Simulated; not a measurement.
## CsCl (Pm-3m): phonons and vibrational spectra

Wanted: phonon frequencies of CsCl (Pm-3m) and what follows from them.

Main program and level: unnamed code; DFT PBE, scalar-relativistic, plane waves, PAW; PAW set soft_1.

### 1. Starting point

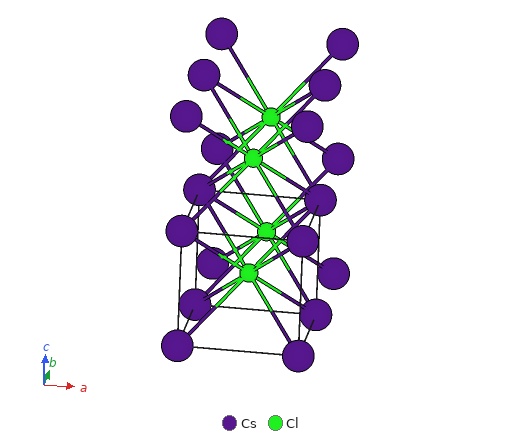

The starting structure, seen slightly off an axis (caesium purple, chlorine green). 1×2×2 cells are drawn. Some periodic images of atoms are drawn too.

Coordinates:

```cif
data_structure
_symmetry_space_group_name_H-M 'Pm-3m'
_symmetry_Int_Tables_number 221
_cell_length_a 4.1230
_cell_length_b 4.1230
_cell_length_c 4.1230
_cell_angle_alpha 90.000
_cell_angle_beta 90.000
_cell_angle_gamma 90.000
_cell_volume 70.09
loop_
_atom_site_label
_atom_site_type_symbol
_atom_site_symmetry_multiplicity
_atom_site_Wyckoff_symbol
_atom_site_fract_x
_atom_site_fract_y
_atom_site_fract_z
_atom_site_occupancy
Cs1 Cs 1 a 0.00000 0.00000 0.00000 1
Cl1 Cl 1 b 0.50000 0.50000 0.50000 1
```

### 2. Bringing the structure to rest

Harmonic phonons are second derivatives at a point where the forces vanish, and they are wanted at zero stress, so atoms and cell are relaxed first.

File input.yaml:

```yaml
crystal:
  lattice:
    - [4.123, 0.0, 0.0]
    - [0.0, 4.123, 0.0]
    - [0.0, 0.0, 4.123]
  atoms:
    - { symbol: Cs, position: [0.0, 0.0, 0.0] }
    - { symbol: Cl, position: [0.5, 0.5, 0.5] }
kpoints:
  mp_grid: { grid: [6, 6, 6] }
hamiltonian:
  xc: pbe
  pseudopotentials: { kind: paw, paw: { folder: soft_1 } }
scf:
  occupations: { method: gaussian, width: 0.02 }
output:
  forces: true
  stress: true
  eigenvalues: true
relax:
  adjacent_minimum: "off"
  f_tol: 0.005
  max_steps: 80
  cell: { stress_tol: 0.05 }
```

The run is started by

```sh
> dft run input.yaml --threads 4 --pin off --max-ram 7168MiB --backend cpu --events-out ev --progress --plain --runs-dir out
```

Numbers of over 12 decimals in the logs are rounded to 6 here.

Log:

```text
Engine: dft, x86_64-unknown-linux-gnu
Pseudopotentials: kind: paw
Pseudopotential: Cs, paw, valence charge 9, recommended cutoff 420 eV (normal), soft_1/Cs.paw
Pseudopotential: Cl, paw, valence charge 7, recommended cutoff 420 eV (normal), soft_1/Cl.paw
Functional definition: PBE
  parameter kappa = 0.804
  parameter beta = 0.066725
  exchange = pbe_x(kappa = kappa, mu = beta*pi^2/3)
  correlation = pbe_c(beta = beta)
Crystal: 2 atoms, lattice volume = 70.087 Å³
Basis set: ecut = 420 eV, 1357 PW (Γ), exchange–correlation on 60×60×60 points (8 copies of the dense FFT grid, shifted against one another)
Bands: 12, of which v1, the nominal top of the filled ones, is band 8 counted from 1 (7 counted from 0)
Symmetry: 48 space group operations
Space group: Pm-3m (ITA 221), of the structure as read, at distance tolerance 4.1e-5 Å
k-points: 20 of 216
Non-local potential: Cs, projectors of the file, l = 0: 3, l = 1: 2, l = 2: 2, l = 3: 2
Non-local potential: Cl, projectors of the file, l = 0: 2, l = 1: 2, l = 2: 1
PAW form: soft (Blöchl's): semilocal exchange-correlation on the pseudo side does not see the compensation charge
PAW one-centre angular grid: Cs, 194 points (default); XC on 64 Gauss nodes
PAW one-centre angular grid: Cl, 110 points (default); XC on 64 Gauss nodes
Initial density: superposition of atomic densities (chi_scale 0.1, normalization cell, long waves kept (reshape's long-wave potential 0.00 eV rms))
Initial wavefunctions: pseudopotential atomic-orbital guess
Functional: x = pbe(κ = 0.804, μ = 0.219515), c = pbe(β = 0.066725)
SCF iter   1: F=—  HF=-6754.850112 eV  |F-HF|=—  |Δ(HF+E_count)|=         —  Δρ=3.67e-2  dr2=1.68e0  ethr=3.10e-3  ⟨swp⟩=7.5  Hψ=1729  notcnv=0
preconditioner: auto → none  [insulator: Δε(μ)=3.765 eV  Ē_g=11.610 eV  σ=0.020 eV  W_gap=1.00  n_scr=6 (ndim 8)  ℏωp=16.6 eV  f_vac=0.001  D(μ)=0.00/eV (n_scr^D=0)  ε∞_Penn≈3.0]
SCF iter   2: F=—  HF=-6754.293414 eV  |F-HF|=—  |Δ(HF+E_count)|=   5.57e-1  Δρ=1.14e-2  dr2=1.30e-1  ethr=3.10e-3  ⟨swp⟩=3.5  Hψ=715  notcnv=0
SCF iter   3: F=—  HF=-6754.259405 eV  |F-HF|=—  |Δ(HF+E_count)|=   3.40e-2  Δρ=3.93e-3  dr2=9.21e-3  ethr=8.13e-4  ⟨swp⟩=3.0  Hψ=563  notcnv=0
SCF iter   4: F=—  HF=-6754.263526 eV  |F-HF|=—  |Δ(HF+E_count)|=   4.12e-3  Δρ=8.38e-4  dr2=3.24e-4  ethr=5.76e-5  ⟨swp⟩=2.6  Hψ=569  notcnv=0
SCF iter   5: F=—  HF=-6754.263901 eV  |F-HF|=—  |Δ(HF+E_count)|=   3.75e-4  Δρ=9.20e-5  dr2=1.13e-5  ethr=2.03e-6  ⟨swp⟩=2.0  Hψ=441  notcnv=0
SCF iter   6: F=—  HF=-6754.263921 eV  |F-HF|=—  |Δ(HF+E_count)|=   2.00e-5  Δρ=1.68e-5  dr2=2.12e-7  ethr=7.08e-8  ⟨swp⟩=2.0  Hψ=380  notcnv=0
SCF iter   7: F=-6754.263921 eV  HF=-6754.263921 eV  |F-HF|=4.87e-9  |Δ(HF+E_count)|=   3.06e-8  Δρ=3.10e-6  dr2=7.29e-9  ethr=6.25e-10  ⟨swp⟩=7.0  Hψ=1468  notcnv=0
SCF 1 converged in 7 iterations: F = -6754.263921 eV  dr2 = 7.29e-9
  greatest PAW one-centre occupation: 0.926 electrons in one spin orbital (limit 2), on the Cs atom at site 0 (counted from 0), in its partial waves of l = 0
relax step   1: F+E_penalty+E_count = -6754.26392061 eV  Δ(F+E_penalty+E_count) = +0.000e0 eV  max|allowed force component| = 8.037e-30 eV/Å  Δτ_max = 0.0000 Å  P = +1.002 GPa  Ω = 70.087 Å³  (7 SCF iters, dr2 threshold 1.00e-7 eV, accepted)
Crystal: 2 atoms, lattice volume = 71.894 Å³
Basis set: ecut = 420 eV, 1365 PW (Γ), exchange–correlation on 60×60×60 points (8 copies of the dense FFT grid, shifted against one another)
Initial density: handed on by an earlier stage of this run
Initial wavefunctions: those handed on with the density
iter 1 solved again at ethr=3.60e-6 eV; its pass at ethr=3.10e-3 eV (dr2=5.77e-4 eV) is discarded
SCF iter   1: F=—  HF=-6754.272729 eV  |F-HF|=—  |Δ(HF+E_count)|=         —  Δρ=5.82e-4  dr2=6.19e-4  ethr=3.60e-6  ⟨swp⟩=2.1  Hψ=1990  notcnv=0
preconditioner: auto → none  [insulator: Δε(μ)=5.187 eV  Ē_g=12.100 eV  σ=0.020 eV  W_gap=1.00  n_scr=6 (ndim 8)  ℏωp=16.4 eV  f_vac=0.001  D(μ)=0.00/eV (n_scr^D=0)  ε∞_Penn≈2.8]
SCF iter   2: F=—  HF=-6754.272512 eV  |F-HF|=—  |Δ(HF+E_count)|=   2.16e-4  Δρ=3.20e-4  dr2=6.22e-5  ethr=3.60e-6  ⟨swp⟩=2.8  Hψ=423  notcnv=0
SCF iter   3: F=—  HF=-6754.272528 eV  |F-HF|=—  |Δ(HF+E_count)|=   1.54e-5  Δρ=1.21e-4  dr2=8.81e-6  ethr=3.89e-7  ⟨swp⟩=2.0  Hψ=313  notcnv=0
SCF iter   4: F=-6754.272528 eV  HF=-6754.272528 eV  |F-HF|=9.36e-8  |Δ(HF+E_count)|=   5.05e-7  Δρ=1.02e-5  dr2=8.75e-8  ethr=1.25e-9  ⟨swp⟩=5.3  Hψ=1505  notcnv=0
SCF 2 converged in 4 iterations: F = -6754.272528 eV  dr2 = 8.75e-8
relax step   2: F+E_penalty+E_count = -6754.27252831 eV  Δ(F+E_penalty+E_count) = -8.608e-3 eV  max|allowed force component| = 1.298e-30 eV/Å  Δτ_max = 0.0000 Å  P = +0.540 GPa  Ω = 71.894 Å³  energy of the carried Pulay correction = -1.592e-5 eV  (4 SCF iters, dr2 threshold 2.00e-7 eV, accepted)
Crystal: 2 atoms, lattice volume = 74.123 Å³
Basis set: ecut = 420 eV, 1419 PW (Γ), exchange–correlation on 60×60×60 points (8 copies of the dense FFT grid, shifted against one another)
iter 1 solved again at ethr=5.58e-6 eV; its pass at ethr=3.10e-3 eV (dr2=8.92e-4 eV) is discarded
SCF iter   1: F=—  HF=-6754.276874 eV  |F-HF|=—  |Δ(HF+E_count)|=         —  Δρ=7.20e-4  dr2=9.85e-4  ethr=5.58e-6  ⟨swp⟩=2.2  Hψ=2004  notcnv=0
preconditioner: auto → none  [insulator: Δε(μ)=5.063 eV  Ē_g=12.031 eV  σ=0.020 eV  W_gap=1.00  n_scr=6 (ndim 8)  ℏωp=16.1 eV  f_vac=0.001  D(μ)=0.00/eV (n_scr^D=0)  ε∞_Penn≈2.8]
SCF iter   2: F=—  HF=-6754.276534 eV  |F-HF|=—  |Δ(HF+E_count)|=   3.40e-4  Δρ=3.98e-4  dr2=1.02e-4  ethr=5.58e-6  ⟨swp⟩=2.9  Hψ=488  notcnv=0
SCF iter   3: F=—  HF=-6754.276547 eV  |F-HF|=—  |Δ(HF+E_count)|=   1.34e-5  Δρ=1.49e-4  dr2=1.41e-5  ethr=6.37e-7  ⟨swp⟩=2.0  Hψ=317  notcnv=0
SCF iter   4: F=-6754.276548 eV  HF=-6754.276548 eV  |F-HF|=1.58e-7  |Δ(HF+E_count)|=   1.12e-6  Δρ=1.20e-5  dr2=1.33e-7  ethr=1.25e-9  ⟨swp⟩=5.0  Hψ=1464  notcnv=0
SCF 3 converged in 4 iterations: F = -6754.276548 eV  dr2 = 1.33e-7
relax step   3: F+E_penalty+E_count = -6754.27654839 eV  Δ(F+E_penalty+E_count) = -4.020e-3 eV  max|allowed force component| = 1.323e-30 eV/Å  Δτ_max = 0.0000 Å  P = +0.056 GPa  Ω = 74.123 Å³  energy of the carried Pulay correction = -3.502e-5 eV  (4 SCF iters, dr2 threshold 2.00e-7 eV, accepted)
[...]
relax step   4: F+E_penalty+E_count = -6754.27659511 eV  Δ(F+E_penalty+E_count) = -4.672e-5 eV  max|allowed force component| = 6.508e-30 eV/Å  Δτ_max = 0.0000 Å  P = +0.004 GPa  Ω = 74.388 Å³  energy of the carried Pulay correction = -3.725e-5 eV  (4 SCF iters, dr2 threshold 7.73e-9 eV, accepted)
Initial wavefunctions: pseudopotential atomic-orbital guess (no wavefunctions were taken with the density)
iter 1 solved again at ethr=4.87e-7 eV; its pass at ethr=3.10e-3 eV (dr2=7.80e-5 eV) is discarded
SCF iter   1: F=—  HF=-6754.276578 eV  |F-HF|=—  |Δ(HF+E_count)|=         —  Δρ=3.12e-5  dr2=3.13e-8  ethr=4.87e-7  ⟨swp⟩=3.1  Hψ=2491  notcnv=0
eigensolver tolerance schedule: the retry pair's looser diagonalisation over-reported the residual by 2487.97 of it (diagonalisation noise at 0.64 of the residual, at the tolerance the schedule requests for it); recorded, not acted on — ethr = c·dr2/N_el stays at c = 1.0e-1
preconditioner: auto → none  [insulator: Δε(μ)=5.009 eV  Ē_g=12.006 eV  σ=0.020 eV  W_gap=1.00  n_scr=6 (ndim 8)  ℏωp=16.1 eV  f_vac=0.001  D(μ)=0.00/eV (n_scr^D=0)  ε∞_Penn≈2.8]
SCF iter   2: F=—  HF=-6754.276626 eV  |F-HF|=—  |Δ(HF+E_count)|=   4.83e-5  Δρ=1.56e-5  dr2=1.11e-8  ethr=1.96e-10  ⟨swp⟩=2.9  Hψ=470  notcnv=0
SCF iter   3: F=—  HF=-6754.276631 eV  |F-HF|=—  |Δ(HF+E_count)|=   4.74e-6  Δρ=4.79e-6  dr2=2.59e-9  ethr=6.95e-11  ⟨swp⟩=2.0  Hψ=380  notcnv=0
SCF iter   4: F=—  HF=-6754.276631 eV  |F-HF|=—  |Δ(HF+E_count)|=   4.32e-7  Δρ=5.30e-7  dr2=2.38e-10  ethr=1.62e-11  ⟨swp⟩=2.1  Hψ=364  notcnv=0
SCF iter   5: F=-6754.276631 eV  HF=-6754.276631 eV  |F-HF|=2.73e-11  |Δ(HF+E_count)|=  9.09e-12  Δρ=6.51e-8  dr2=7.39e-13  ethr=1.00e-12  ⟨swp⟩=5.0  Hψ=1247  notcnv=0
SCF 5 converged in 5 iterations: F = -6754.276631 eV  dr2 = 7.39e-13
relax step   5: F+E_penalty+E_count = -6754.27663102 eV  Δ(F+E_penalty+E_count) = -3.591e-5 eV  max|allowed force component| = 7.461e-30 eV/Å  Δτ_max = 0.0000 Å  P = +0.004 GPa  Ω = 74.388 Å³  stress off target by 3.67e-3 GPa  SCF on the basis re-selected at this cell (its energy is not comparable with the rows above)  (5 SCF iters)
basis re-selected at this cell: Δ(F+E_penalty+E_count) = -3.591e-5 eV, ΔP = -0.000 GPa vs the last step (what re-selecting the basis moved, of the pressure what is left beyond the Pulay correction that the steps carried, after the strain that the cell walked since its last selection, with what the two solves' SCF thresholds leave and, on support functions, any second-order correction that the steps lacked; it is no m [...]
SCF converged after 5 iterations
Free energy (F): -6754.276631 eV
Harris-Foulkes:  -6754.276631 eV  (|F-HF|=2.73e-11)
Internal energy: -6754.276631 eV  (E = F + TS)
E sigma→0 (E₀):  -6754.276631 eV
Fermi energy:    5.044838 eV
--- Per-component energies (eV) ---
  E_band       = -61.963041
  E_kinetic    = 297.283570
  E_local      = -439.268664  (includes V_loc(G=0)·N_el)
  E_nonlocal   = 54.021561
  E_hartree    = 145.872305
  E_xc         = -288.191656
  E_vxc        = -255.618087  (∫ρ·V_xc dr)
  E_paw        = -5719.568715  (= ΣΔE_a)
  E_vpaw       = -10.126131  (= ΣTr[D̂ρ^β])
  E_aug_tail   = 0.000104  (compensation charges beyond the density's cutoff)
  E_ewald      = -804.425136
  E_smearing   = -0.000000  (= −TS)
  E_closure    = -0.000000  (closes the sum)
  Σ components = -6754.276631   (vs F -6754.276631, Δ=0.00e0)
--- Forces (eV/Å), atoms counted from 1 ---
  atom   1  Cs     0.00000000     0.00000000     0.00000000
  atom   2  Cl     0.00000000     0.00000000    -0.00000000
  max |Σ_I F_I| component: 1.45e-29 eV/Å
--- Stress (GPa, compression-positive) ---
        0.003671      -0.000000       0.000000
       -0.000000       0.003671       0.000000
        0.000000       0.000000       0.003671
  P = ⅓ Tr σ = 0.0037 GPa (0.037 kbar)
--- Band table (eV; the first three rows and the last of 20) ---
  k-point 0: bands = [... 4 lower, -3.4383, 2.5406, 2.5406, 2.5406, 7.5490, 7.9861, 7.9861, 12.3522]
  k-point 1: bands = [... 4 lower, -3.4107, 2.2309, 2.4966, 2.4966, 8.1324, 8.1569, 8.5740, 12.1249]
  k-point 2: bands = [... 4 lower, -3.3541, 1.7171, 2.4052, 2.4052, 8.6010, 9.2490, 10.0656, 11.8636]
  k-point 19: bands = [... 4 lower, -3.9013, 1.5900, 1.5900, 1.5900, 10.7867, 10.7867, 10.7867, 12.6577]
--- Relaxed structure (4 steps of the walk, 4 accepted, 1 SCFs on fresh bases) ---
  F+E_penalty+E_count = -6754.27663102 eV   max|allowed force component| = 7.461e-30 eV/Å   (the final SCF, on the basis selected at the relaxed cell)
  cell:  # Å, volume = 74.3883 Å³
    - [4.205666, 0, 0]
    - [0, 4.205666, 0]
    - [0, 0, 4.205666]
  atoms:
    - { symbol: Cs, position: [0, 0, 0] }
    - { symbol: Cl, position: [0.500000, 0.500000, 0.500000] }
```

The job ended after 16 s (4 threads of Intel Xeon at 2.50GHz (Skylake/Cascade Lake), shared host; peak memory 0.36 GiB; 15 s of CPU time).

Relaxation path:

```tsv
step	energy less that of the first step (eV)	largest force component (eV/Å)	pressure (GPa)	volume (Å³)
1	0.0000	0.0000	1.00	70.09
2	-0.0086	0.0000	0.54	71.89
3	-0.0126	0.0000	0.06	74.12
4	-0.0127	0.0000	0.00	74.39
5*	-0.0127	0.0000	0.00	74.39
```

Relaxation steps marked * repeat the geometry before them on a plane-wave basis chosen anew for their cell, so energy and pressure can jump there.

The run keeps the 48 symmetry operations that it works with, so distortions that break them were not tested.

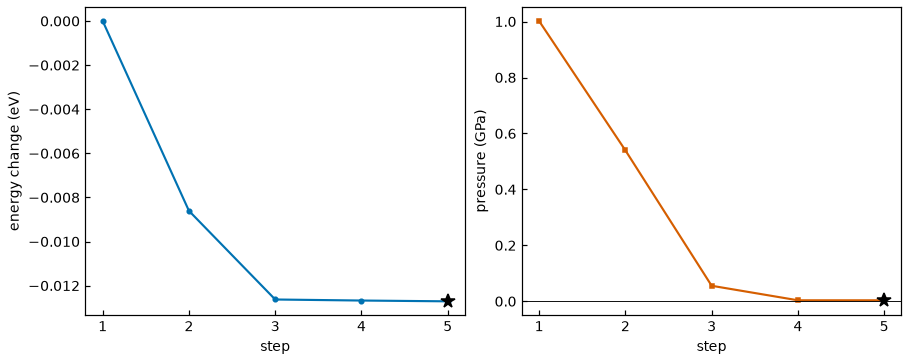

Energy and pressure along the relaxation. Stars mark steps on a basis chosen anew.

```tsv
conventional cell, symmetrised	before	after	change
a (Å)	4.123	4.206	+2.0 %
b (Å)	4.123	4.206	+2.0 %
c (Å)	4.123	4.206	+2.0 %
volume (Å³/atom)	35.04	37.19	+6.1 %
```

Final coordinates:

```
Cs Cl
1.0
     4.20567    0.00000    0.00000
     0.00000    4.20567    0.00000
     0.00000    0.00000    4.20567
Cs Cl
1 1
Direct
  0.00000 0.00000 0.00000
  0.50000 0.50000 0.50000
```

This step gave:

```yaml
pressure: 0.003671 GPa
gap_on_the_k_mesh: 5.008 eV
volume_per_atom: 37.19 Å³
direct_gap_on_mesh: 5.008 eV
```

In this step the volume went from 35.04 to 37.19 Å³/atom.

### 3. Tight relaxation

Phonons need a cell at rest on their own settings, so the relaxation is repeated with tight tolerances on forces and stress on the k mesh and occupations of the first response run.

File input.yaml:

```yaml
crystal:
  lattice:
    - [4.2056660179, 0.0, 0.0]
    - [0.0, 4.2056660179, 0.0]
    - [0.0, 0.0, 4.2056660179]
  atoms:
    - { symbol: Cs, position: [0.0, 0.0, 0.0] }
    - { symbol: Cl, position: [0.5, 0.5, 0.5] }
kpoints:
  mp_grid: { grid: [6, 6, 6] }
hamiltonian:
  xc: pbe
  pseudopotentials: { kind: paw, paw: { folder: soft_1 } }
scf:
  occupations: { method: fixed }
output:
  forces: true
  stress: true
  eigenvalues: true
  write_density: true
  write_potential: true
  elf: true
  volumetric_format: npy
relax:
  adjacent_minimum: "off"
  f_tol: 0.001
  max_steps: 60
  cell: { stress_tol: 0.01 }
```

Log:

```text
[...]
Crystal: 2 atoms, lattice volume = 74.388 Å³
Basis set: ecut = 420 eV, 1419 PW (Γ), exchange–correlation on 60×60×60 points (8 copies of the dense FFT grid, shifted against one another)
Bands: 12, of which v1, the nominal top of the filled ones, is band 8 counted from 1 (7 counted from 0)
Symmetry: 48 space group operations
[...]
k-points: 20 of 216
[...]
k-point 19: bands = [... 4 lower, -3.9013, 1.5900, 1.5900, 1.5900, 10.7867, 10.7867, 10.7867, 12.6577]
--- Relaxed structure (1 steps of the walk, 1 accepted, 1 SCFs on fresh bases) ---
[...]
cell:  # Å, volume = 74.3883 Å³
    - [4.2056660179, 0.0, 0.0]
    - [0.0, 4.2056660179, 0.0]
    - [0.0, 0.0, 4.2056660179]
  atoms:
    - { symbol: Cs, position: [0.0, 0.0, 0.0] }
    - { symbol: Cl, position: [0.500000, 0.500000, 0.500000] }
[key lines of the parts left out:]
SCF converged after 6 iterations
Free energy (F): -6754.276631 eV
Fermi energy:    2.540634 eV
P = ⅓ Tr σ = 0.0037 GPa (0.037 kbar)
```

The job ended after 7 s (4 threads; peak memory 0.36 GiB).

Little changed from the start: no atom moved by 0.005 Å and no cell edge by 0.1 %.

Numbers from this step:

```yaml
pressure: 0.003672 GPa
```

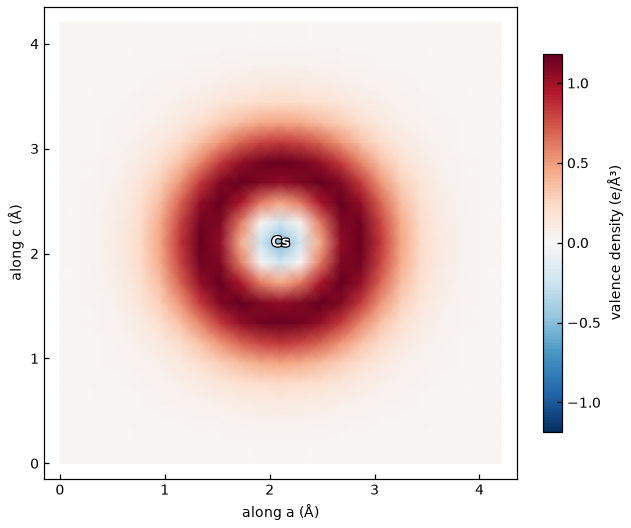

Valence density in the ac plane at fractional y = 0.000, with atoms of Cs within 0.2 Å of it. It is the smooth field of the valence electrons, not physical close to the nuclei. The map starts off the cell's origin, so that atoms lie inside it.

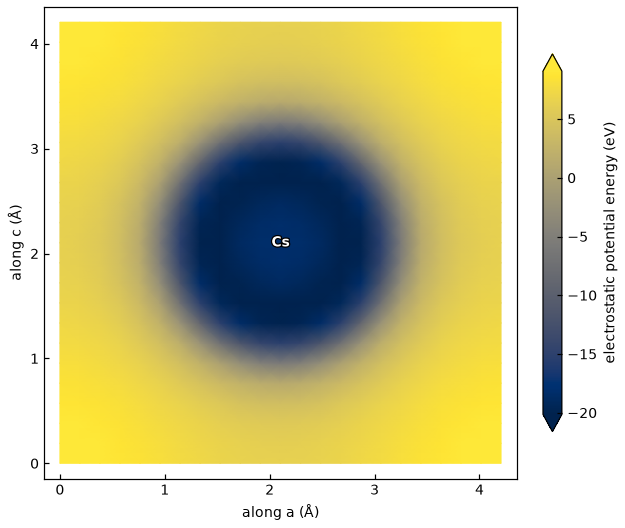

Electrostatic potential energy in the ac plane at fractional y = 0.000, with atoms of Cs within 0.2 Å of it. With pseudopotentials it is smooth inside the atoms' cores, unlike the true potential. The map starts off the cell's origin, so that atoms lie inside it.

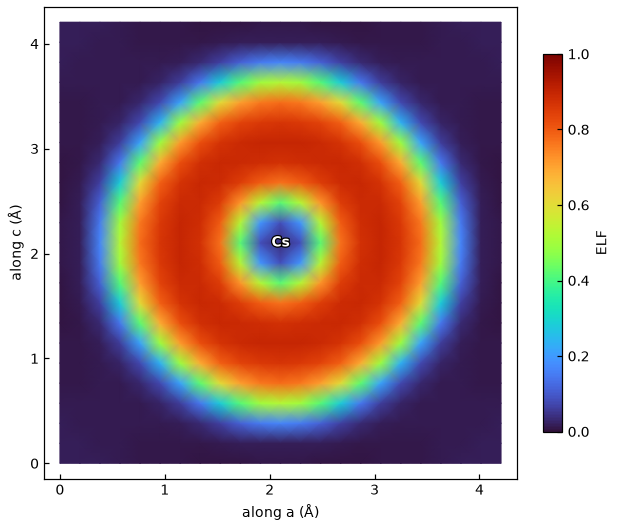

ELF in the ac plane at fractional y = 0.000, with atoms of Cs within 0.2 Å of it. It is the smooth field of the valence electrons, not physical close to the nuclei. The map starts off the cell's origin, so that atoms lie inside it.

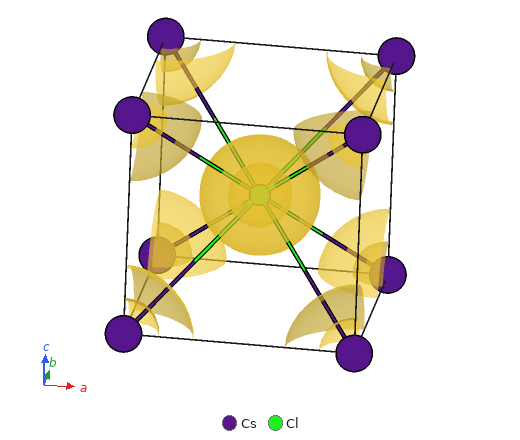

Surface of ELF = 0.82.

The forces vanish by symmetry and the pressure is 0.004 GPa, within the tolerances set. The cell now holds 37.19 Å³/atom.

(Continued in part 2 of 2.)

[Logs are printed without paths, hosts, clocks, repeated set-up lines and the standing remarks that a program may print on its own settings, such as how far it seeks lower states.]

[Hosts, paths, dates, database ids (printed as entryN), source tags and the programs' standing remarks are cut or masked in the printed files.]
